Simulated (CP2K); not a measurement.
## Energy of Ta along an even scaling of the cell

System: Ta (Fm-3m, 1 atom in the cell).
Method: Kohn-Sham DFT of a periodic cell, PBEsol, GTH-PBE with UZH-TZVP basis, no spin polarisation (CP2K 2026.2).

The 6 runs differ only in the geometry, by an even scaling of the cell at fixed fractional positions. The structure derives from an entry of the Crystallography Open Database.

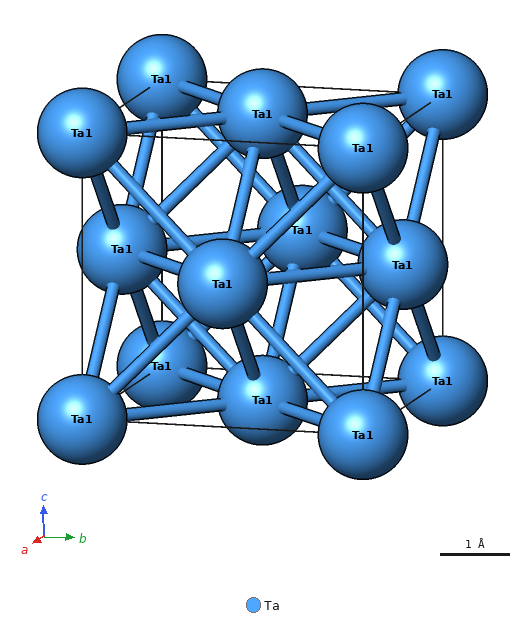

Figure 1. The structure of run 4 (ball-and-stick view of the cell 4 times as large as that of the calculation, set on its symmetry axes, seen slightly off an axis; atoms are numbered from 1 in the order of the input). An atom can appear more than once, as a periodic image.

**Input of run 4**
```
&GLOBAL
  PROJECT ta_eos
  RUN_TYPE ENERGY_FORCE
  PRINT_LEVEL LOW
&END GLOBAL
&FORCE_EVAL
  METHOD QS
  STRESS_TENSOR ANALYTICAL
  &DFT
    BASIS_SET_FILE_NAME BASIS_MOLOPT_UZH
    POTENTIAL_FILE_NAME POTENTIAL_UZH
    WFN_RESTART_FILE_NAME previous-RESTART.kp
    &MGRID
      CUTOFF 450
      REL_CUTOFF 60
      NGRIDS 5
    &END MGRID
    &QS
      METHOD GPW
      EPS_DEFAULT 1.0E-9
    &END QS
    &KPOINTS
      SCHEME MONKHORST-PACK 11 11 11
      GAMMA_CENTERED T
      SYMMETRY T
      SYMMETRY_BACKEND SPGLIB
    &END KPOINTS
    &SCF
      SCF_GUESS RESTART
      EPS_SCF 1.0E-6
      MAX_SCF 100
      ADDED_MOS 11
      CHOLESKY OFF
      EPS_EIGVAL 1.0E-7
      &DIAGONALIZATION ON
        ALGORITHM STANDARD
      &END DIAGONALIZATION
      &MIXING ON
        METHOD BROYDEN_MIXING
        ALPHA 0.4
        BETA 1.5
        NBUFFER 8
      &END MIXING
      &SMEAR ON
        METHOD FERMI_DIRAC
        ELECTRONIC_TEMPERATURE [K] 580.226
      &END SMEAR
    &END SCF
    &XC
      &XC_FUNCTIONAL
        &GGA_X_PBE_SOL
        &END GGA_X_PBE_SOL
        &GGA_C_PBE_SOL
        &END GGA_C_PBE_SOL
      &END XC_FUNCTIONAL
    &END XC
    &PRINT
      &KPOINTS ON
      &END KPOINTS
      &MULLIKEN ON
      &END MULLIKEN
      &MO ON
        ENERGIES T
        OCCUPATION_NUMBERS T
        &EACH
          QS_SCF 0
        &END EACH
        ADD_LAST NUMERIC
      &END MO
    &END PRINT
  &END DFT
  &SUBSYS
    &CELL
      A 3.0037527198 0.0000000000 0.0000000000
      B 1.5018763599 2.6013261620 0.0000000000
      C 1.5018763599 0.8671087207 2.4525538257
      PERIODIC XYZ
    &END CELL
    &COORD
      SCALED
      Ta  0.0000000000 0.0000000000 0.0000000000
    &END COORD
    &KIND Ta
      BASIS_SET TZVP-MOLOPT-PBE-GTH-q13
      POTENTIAL GTH-PBE-q13
    &END KIND
    &PRINT
      &ATOMIC_COORDINATES ON
      &END ATOMIC_COORDINATES
      &CELL ON
      &END CELL
    &END PRINT
  &END SUBSYS
  &PRINT
    &FORCES ON
    &END FORCES
    &STRESS_TENSOR ON
    &END STRESS_TENSOR
  &END PRINT
&END FORCE_EVAL
```

Command:
```bash
OMP_NUM_THREADS=1 cp2k.psmp -i ta_eos.inp -o ta_eos.out
```

Lattice vectors (Å) and fractional positions of run 4:
```
   3.003753    0.000000    0.000000
   1.501876    2.601326    0.000000
   1.501876    0.867109    2.452554
Ta  0.000000  0.000000  0.000000
```

Run 3 differs from it as follows:
```diff
-      A 3.0037527198 0.0000000000 0.0000000000
-      B 1.5018763599 2.6013261620 0.0000000000
-      C 1.5018763599 0.8671087207 2.4525538257
+      A 2.9639632305 0.0000000000 0.0000000000
+      B 1.4819816153 2.5668674535 0.0000000000
+      C 1.4819816153 0.8556224845 2.4200658437
```

**Results, with one run withheld**

| run | volume per atom (Å³) | free energy per atom, from the lowest run given (meV) | pressure (GPa) |
| --- | --- | --- | --- |
| 1 | 17.661 | 11.29 | 7.11 |
| 2 | 18.036 | 0.00 | 2.59 |
| 3 | 18.412 | ? | ? |
| 4 | 19.164 | 23.61 | −8.79 |
| 5 | 19.539 | 47.97 | −11.94 |
| 6 | 19.915 | 79.37 | −14.80 |

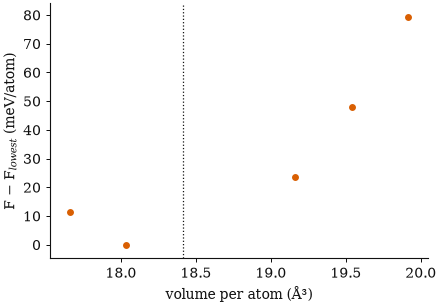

Figure 2. Free energy per atom of the runs given; the dotted line marks run 3.

Fit the runs given and predict run 3.

A cubic polynomial in V^(−2/3) (the Birch–Murnaghan form), fitted to the 5 runs given, misses them by at most 0.03 meV per atom. With x = V^(−2/3) − 0.14129 Å⁻², it reads F = 8.4185 − 7150.5 x + 1.2499e+06 x² − 2.2974e+06 x³ (meV per atom). At run 3 it gives −1.16 meV per atom, and the run itself gives −1.15. The slope of the fit gives a pressure −dF/dV of −1.55 GPa there, and the run prints −1.55 GPa. The fit has its minimum at 18.267 Å³ per atom, where V d²F/dV² gives 199 GPa: the bulk modulus at this level, since symmetry fixes the shape and the positions.

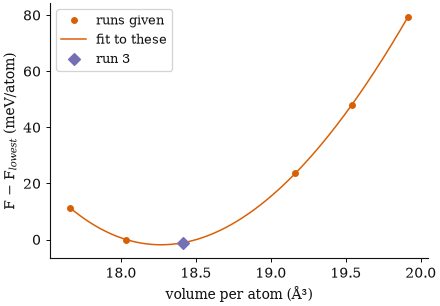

Figure 3. The fit and the withheld run.

**Some lines of the output (run 3)**
```
[...]
 CELL| Volume [angstrom^3]:                                            18.412105
 CELL_REF| Volume [angstrom^3]:                                        18.412105
                        Smear method:                                FERMI_DIRAC
  Step     Update method      Time    Convergence         Total energy    Change
  Fermi energy:                                                 0.47805423044108
  Total energy:                                               -58.09553493514052
  Total energy (extrapolated to T->0):                        -58.09532704942843
 MO| E(Fermi):            0.478054 a.u.         13.008517 eV
```

Notes: Spin–orbit coupling is left out, which matters for Ta.

Timing: 6 timed runs behind this (PBEsol single point) took 52 to 61 s of wall time each (median 54 s), on one thread of Intel Xeon 6975P-C (Granite Rapids). The hosts were shared with other jobs.
